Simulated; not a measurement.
**Ge₂H₄ (singlet): one geometry, many settings at a displaced geometry (v1)**

Aim: run Ge₂H₄ (singlet) at one geometry under a spread of methods and options, and see what each costs and gives.

Program: an electronic-structure code, Gaussian basis. Level of theory: the settings change from run to run. These are calculated values, not measurements.

15 further runs of the same task are left out: 6 that didn't finish, 9 set aside as unsound or not needed.

**1. The system**

The geometry is a PBE0/def2-TZVP stationary point (not a proven minimum) with its atoms shifted at random (size 0.040 Å). No spin-orbit coupling is included. The filled d shell of Ge may be among the frozen orbitals whatever the setting's name suggests; the logs give the count.

6 atoms, charge 0, spin multiplicity 1.

Atoms are counted from 1 here; the program's logs count them from 0.

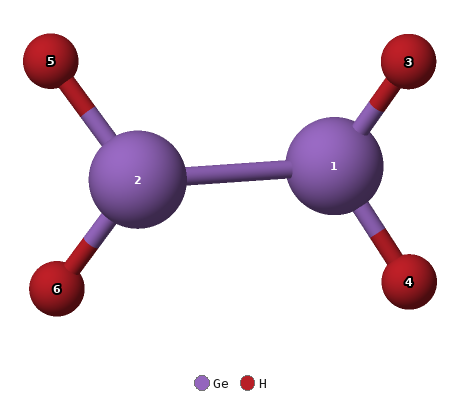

The geometry (germanium purple, hydrogen red); atoms are numbered from 1 in the order of the file.

Coordinates:

| atom | x (Å) | y (Å) | z (Å) |
| --- | --- | --- | --- |
| Ge1 | -0.04718 | 0.00783 | 1.13914 |
| Ge2 | 0.04906 | -0.00831 | -1.13686 |
| H3 | 0.52407 | -1.20646 | 1.80215 |
| H4 | 0.42129 | 1.24564 | 1.83195 |
| H5 | -0.57225 | -1.25309 | -1.91793 |
| H6 | -0.50855 | 1.24880 | -1.88075 |

**2. CCSD/cc-pVDZ**

Contents of in.yaml:

```yaml
crystal:
  periodic: [false, false, false]
  atoms:
    - {symbol: Ge, position_ang: [-0.047182, 0.007829, 1.139141]}
    - {symbol: Ge, position_ang: [0.049061, -0.008313, -1.136858]}
    - {symbol: H, position_ang: [0.524068, -1.206458, 1.802148]}
    - {symbol: H, position_ang: [0.421291, 1.245637, 1.831951]}
    - {symbol: H, position_ang: [-0.572255, -1.253093, -1.917931]}
    - {symbol: H, position_ang: [-0.508545, 1.248798, -1.880747]}
basis:
  gaussian: {orbitals: cc-pVDZ}
magnetization: {spin_polarized: false}
hamiltonian: {xc: {name: B3LYP}}
correlation: {method: ccsd, electrons: outside_noble_gas}
```

Launch:

```
$ dft run in.yaml --threads 1 --pin off --events-out ev --progress --plain --max-ram 2393MiB
```

Log:

```text
Functional definition: B3LYP
  name "B3LYP"
  cite "Stephens, Devlin, Chabalowski & Frisch, J. Phys. Chem. 98, 11623 (1994) doi:10.1021/j100096a001"
  cite "Becke, Phys. Rev. A 38, 3098 (1988) doi:10.1103/PhysRevA.38.3098"
  cite "Lee, Yang & Parr, Phys. Rev. B 37, 785 (1988) doi:10.1103/PhysRevB.37.785"
  cite "Vosko, Wilk & Nusair, Can. J. Phys. 58, 1200 (1980) doi:10.1139/p80-159"
  parameter a0 = 0.2
  parameter ax = 0.72
  parameter ac = 0.81
  exchange = (1 - a0 - ax)*slater_x + ax*b88_x + a0*exact_x
  correlation = (1 - ac)*vwn_rpa_c + ac*lyp_c
826 factors; integrals over basis functions are off by at most 9.8e-4 eV
mean field evaluation 1: about -113100.8862 eV, gradient 9.5e0 eV
mean field evaluation 2: about -113100.9136 eV, gradient 9.5e0 eV
mean field evaluation 4: about -113101.2368 eV, gradient 1.1e0 eV
mean field evaluation 8: about -113101.2436 eV, gradient 2.0e-2 eV
mean field -113101.24361504 eV, -4156.3940400764 hartree, gradient 3.7e-6 eV, S^2 0.000000; 0 other end points of the search recorded, 0 dependent functions left out
28 core orbitals not correlated: weight in the atoms' cores, before any rotation towards them, 0.999 or more for the frozen orbitals, at most 0.000 for the correlated occupied ones
reference -113006.43595450 eV, -4152.9099228144 hartree; 6, 6 occupied and 40, 40 virtual orbitals, 826 factors
second order -5.54508181 eV of doubles, -0.29728044 eV of singles
cycle   1  -6.42123364 eV  change   -5.8e-1 eV  update   7.6e-2
cycle   2  -6.68807044 eV  change   -2.7e-1 eV  update   3.1e-2
cycle   3  -6.73915657 eV  change   -5.1e-2 eV  update   1.3e-2
cycle   4  -6.73801630 eV  change    1.1e-3 eV  update   4.9e-3
cycle   5  -6.73668138 eV  change    1.3e-3 eV  update   1.2e-3
cycle   6  -6.73634407 eV  change    3.4e-4 eV  update   4.2e-4
cycle   7  -6.73643519 eV  change   -9.1e-5 eV  update   1.5e-4
cycle   8  -6.73644501 eV  change   -9.8e-6 eV  update   6.0e-5
cycle   9  -6.73641633 eV  change    2.9e-5 eV  update   1.9e-5
cycle  10  -6.73641690 eV  change   -5.7e-7 eV  update   5.1e-6
Total energy: -113013.17237140 eV, -4153.1574815695 hartree
```

Wall time 4.3 s (1 thread of Arm Neoverse V1, shared host).

From the report: correlation -6.7364 eV; T1 0.019; largest double amplitude 0.20. The orbitals are Kohn-Sham ones, so correlation energy and T1 don't compare with those on Hartree-Fock orbitals.

**3. MP2 on RHF/cc-pVDZ**

in.yaml, as its differences from that of step 2:

```diff
@@ -12,3 +12,2 @@
 magnetization: {spin_polarized: false}
-hamiltonian: {xc: {name: B3LYP}}
-correlation: {method: ccsd, electrons: outside_noble_gas}
+correlation: {method: mp2, electrons: outside_noble_gas}
```

Launched as before.

Log:

```text
Functional definition: HF
  name "HF"
  cite "Fock, Z. Phys. 61, 126 (1930) doi:10.1007/BF01340294"
  parent pbe
  exchange = exact_x
  correlation = 0
826 factors; integrals over basis functions are off by at most 9.8e-4 eV
mean field evaluation 1: about -113006.4820 eV, gradient 1.0e1 eV
mean field evaluation 2: about -113006.4866 eV, gradient 1.0e1 eV
mean field evaluation 4: about -113007.1639 eV, gradient 6.0e-1 eV
mean field evaluation 8: about -113007.1647 eV, gradient 4.1e-5 eV
mean field -113007.16471150 eV, -4152.9367041404 hartree, gradient 2.1e-6 eV, S^2 0.000000; 0 other end points of the search recorded, 0 dependent functions left out; unrestricted orbitals would lower it
28 core orbitals not correlated: weight in the atoms' cores, before any rotation towards them, 0.999 or more for the frozen orbitals, at most 0.000 for the correlated occupied ones
reference -113007.16471150 eV, -4152.9367041404 hartree; 6, 6 occupied and 40, 40 virtual orbitals, 826 factors
second order -5.21482221 eV of doubles, -0.00000000 eV of singles
Total energy: -113012.37953371 eV, -4153.1283453218 hartree
```

Run time: 1.8 s. Hardware: 1 thread of Arm Neoverse V1, shared host.

**4. CCSD(T) on RHF/cc-pVDZ**

in.yaml, as its differences from that of step 3:

```diff
@@ -12,2 +12,3 @@
 magnetization: {spin_polarized: false}
-correlation: {method: mp2, electrons: outside_noble_gas}
+correlation: {method: ccsd_t, electrons: outside_noble_gas}
+scf: {lower_state_search: full}
```

Launched as before.

Log:

```text
Functional definition: HF
  name "HF"
  cite "Fock, Z. Phys. 61, 126 (1930) doi:10.1007/BF01340294"
  parent pbe
  exchange = exact_x
  correlation = 0
826 factors; integrals over basis functions are off by at most 9.8e-4 eV
mean field evaluation 1: about -113006.4820 eV, gradient 1.0e1 eV
mean field evaluation 2: about -113006.4866 eV, gradient 1.0e1 eV
mean field evaluation 4: about -113007.1639 eV, gradient 6.0e-1 eV
mean field evaluation 8: about -113007.1647 eV, gradient 4.1e-5 eV
mean field evaluation 16: about -113007.1644 eV, gradient 1.6e-1 eV
mean field -113007.16471150 eV, -4152.9367041404 hartree, gradient 2.1e-6 eV, S^2 0.000000; 0 other end points of the search recorded, 0 dependent functions left out; unrestricted orbitals would lower it
28 core orbitals not correlated: weight in the atoms' cores, before any rotation towards them, 0.999 or more for the frozen orbitals, at most 0.000 for the correlated occupied ones
reference -113007.16471150 eV, -4152.9367041404 hartree; 6, 6 occupied and 40, 40 virtual orbitals, 826 factors
second order -5.21482221 eV of doubles, -0.00000000 eV of singles
cycle   1  -5.99761205 eV  change   -7.8e-1 eV  update   8.5e-2
cycle   2  -6.33703472 eV  change   -3.4e-1 eV  update   3.6e-2
cycle   3  -6.37280661 eV  change   -3.6e-2 eV  update   1.3e-2
cycle   4  -6.36872536 eV  change    4.1e-3 eV  update   5.3e-3
cycle   5  -6.36762492 eV  change    1.1e-3 eV  update   1.4e-3
cycle   6  -6.36754465 eV  change    8.0e-5 eV  update   4.7e-4
cycle   7  -6.36767247 eV  change   -1.3e-4 eV  update   1.8e-4
cycle   8  -6.36770536 eV  change   -3.3e-5 eV  update   6.4e-5
cycle   9  -6.36768307 eV  change    2.2e-5 eV  update   1.9e-5
cycle  10  -6.36768408 eV  change   -1.0e-6 eV  update   6.1e-6
perturbative correction -0.24006831 eV, -0.0088223476 hartree
Total energy: -113013.77246389 eV, -4153.1795345617 hartree
```

It took 2.5 s on 1 thread of Arm Neoverse V1, shared host.

From the report: correlation -6.6078 eV; T1 0.019; largest double amplitude 0.20.

**5. HF/cc-pVDZ**

in.yaml, as its differences from that of step 4:

```diff
@@ -12,3 +12,4 @@
 magnetization: {spin_polarized: false}
-correlation: {method: ccsd_t, electrons: outside_noble_gas}
+hamiltonian: {xc: hf}
 scf: {lower_state_search: full}
+output: {orbitals: {seedname: orbitals}}
```

Same command.

Log:

```text
Functional definition: HF
  name "HF"
  cite "Fock, Z. Phys. 61, 126 (1930) doi:10.1007/BF01340294"
  parent pbe
  exchange = exact_x
  correlation = 0
826 factors; integrals over basis functions are off by at most 9.8e-4 eV
mean field evaluation 1: about -113006.4820 eV, gradient 1.0e1 eV
mean field evaluation 2: about -113006.4866 eV, gradient 1.0e1 eV
mean field evaluation 4: about -113007.1639 eV, gradient 6.0e-1 eV
mean field evaluation 8: about -113007.1647 eV, gradient 4.1e-5 eV
mean field -113007.16471150 eV, -4152.9367041404 hartree, gradient 2.2e-5 eV, S^2 0.000000; 0 other end points of the search recorded, 0 dependent functions left out
reference -113007.16471150 eV, -4152.9367041404 hartree; 34, 34 occupied and 40, 40 virtual orbitals, 826 factors
Total energy: -113007.16471150 eV, -4152.9367041404 hartree
```

Wall time 1.5 s (1 thread of Arm Neoverse V1, shared host).

**6. CCSD on RHF/def2-SVPD**

in.yaml, as its differences from that of step 5:

```diff
@@ -10,6 +10,6 @@
 basis:
-  gaussian: {orbitals: cc-pVDZ}
+  gaussian: {orbitals: def2-SVPD}
 magnetization: {spin_polarized: false}
-hamiltonian: {xc: hf}
-scf: {lower_state_search: full}
-output: {orbitals: {seedname: orbitals}}
+correlation: {method: ccsd, electrons: outside_noble_gas}
+scf: {lower_state_search: off}
+output: {forces: true}
```

Launched as before.

Log:

```text
Functional definition: HF
  name "HF"
  cite "Fock, Z. Phys. 61, 126 (1930) doi:10.1007/BF01340294"
  parent pbe
  exchange = exact_x
  correlation = 0
these checks for a lower state are left out or cut short: starts, cluster_reference, orbital_swaps, neighbouring_geometries, increment
1051 factors; integrals over basis functions are off by at most 1.1e-3 eV
mean field evaluation 1: about -112993.8994 eV, gradient 1.1e1 eV
mean field evaluation 2: about -112993.9179 eV, gradient 1.1e1 eV
mean field evaluation 4: about -112994.6254 eV, gradient 2.1e0 eV
mean field evaluation 8: about -112994.6354 eV, gradient 7.5e-4 eV
mean field -112994.63537330 eV, -4152.4762594540 hartree, gradient 1.9e-6 eV, S^2 0.000000; 0 other end points of the search recorded, 0 dependent functions left out; unrestricted orbitals would lower it
28 core orbitals not correlated: weight in the atoms' cores, before any rotation towards them, 1.000 or more for the frozen orbitals, at most 0.000 for the correlated occupied ones
reference -112994.63537330 eV, -4152.4762594540 hartree; 6, 6 occupied and 74, 74 virtual orbitals, 1051 factors
second order -5.46702355 eV of doubles, -0.00000000 eV of singles
cycle   1  -6.24731078 eV  change   -7.8e-1 eV  update   8.6e-2
cycle   2  -6.58134780 eV  change   -3.3e-1 eV  update   3.6e-2
cycle   3  -6.61964232 eV  change   -3.8e-2 eV  update   1.4e-2
cycle   4  -6.61571101 eV  change    3.9e-3 eV  update   5.5e-3
cycle   5  -6.61449334 eV  change    1.2e-3 eV  update   1.5e-3
cycle   6  -6.61439041 eV  change    1.0e-4 eV  update   5.3e-4
cycle   7  -6.61455098 eV  change   -1.6e-4 eV  update   2.1e-4
cycle   8  -6.61459480 eV  change   -4.4e-5 eV  update   7.6e-5
cycle   9  -6.61457102 eV  change    2.4e-5 eV  update   2.6e-5
cycle  10  -6.61456734 eV  change    3.7e-6 eV  update   8.2e-6
cycle  11  -6.61456951 eV  change   -2.2e-6 eV  update   2.6e-6
the calculation of the forces begins
Total energy: -113001.24994280 eV, -4152.7193403998 hartree
Atom 0 at    -0.047182     0.007829     1.139141 Å, force    -0.612414    -0.133883    -0.380246 eV/Å
Atom 1 at     0.049061    -0.008313    -1.136858 Å, force    -0.555526    -0.263220    -1.147382 eV/Å
Atom 2 at     0.524068    -1.206458     1.802148 Å, force     0.293307    -0.715324     0.454930 eV/Å
Atom 3 at     0.421291     1.245637     1.831951 Å, force     0.328312     0.781048     0.426401 eV/Å
Atom 4 at    -0.572255    -1.253093    -1.917931 Å, force     0.394989     0.472563     0.458973 eV/Å
Atom 5 at    -0.508545     1.248798    -1.880747 Å, force     0.151332    -0.141184     0.187324 eV/Å
Dipole moment:     0.022410     0.004518     0.068004 e Å
Checks for a lower state left out: starts, cluster_reference, orbital_swaps, neighbouring_geometries, increment
```

It took 13 s on 1 thread of Arm Neoverse V1, shared host; peak memory 0.36 GiB.

From the report: correlation -6.6146 eV; T1 0.019; largest double amplitude 0.19.

(Continued in part 2 of 2.)
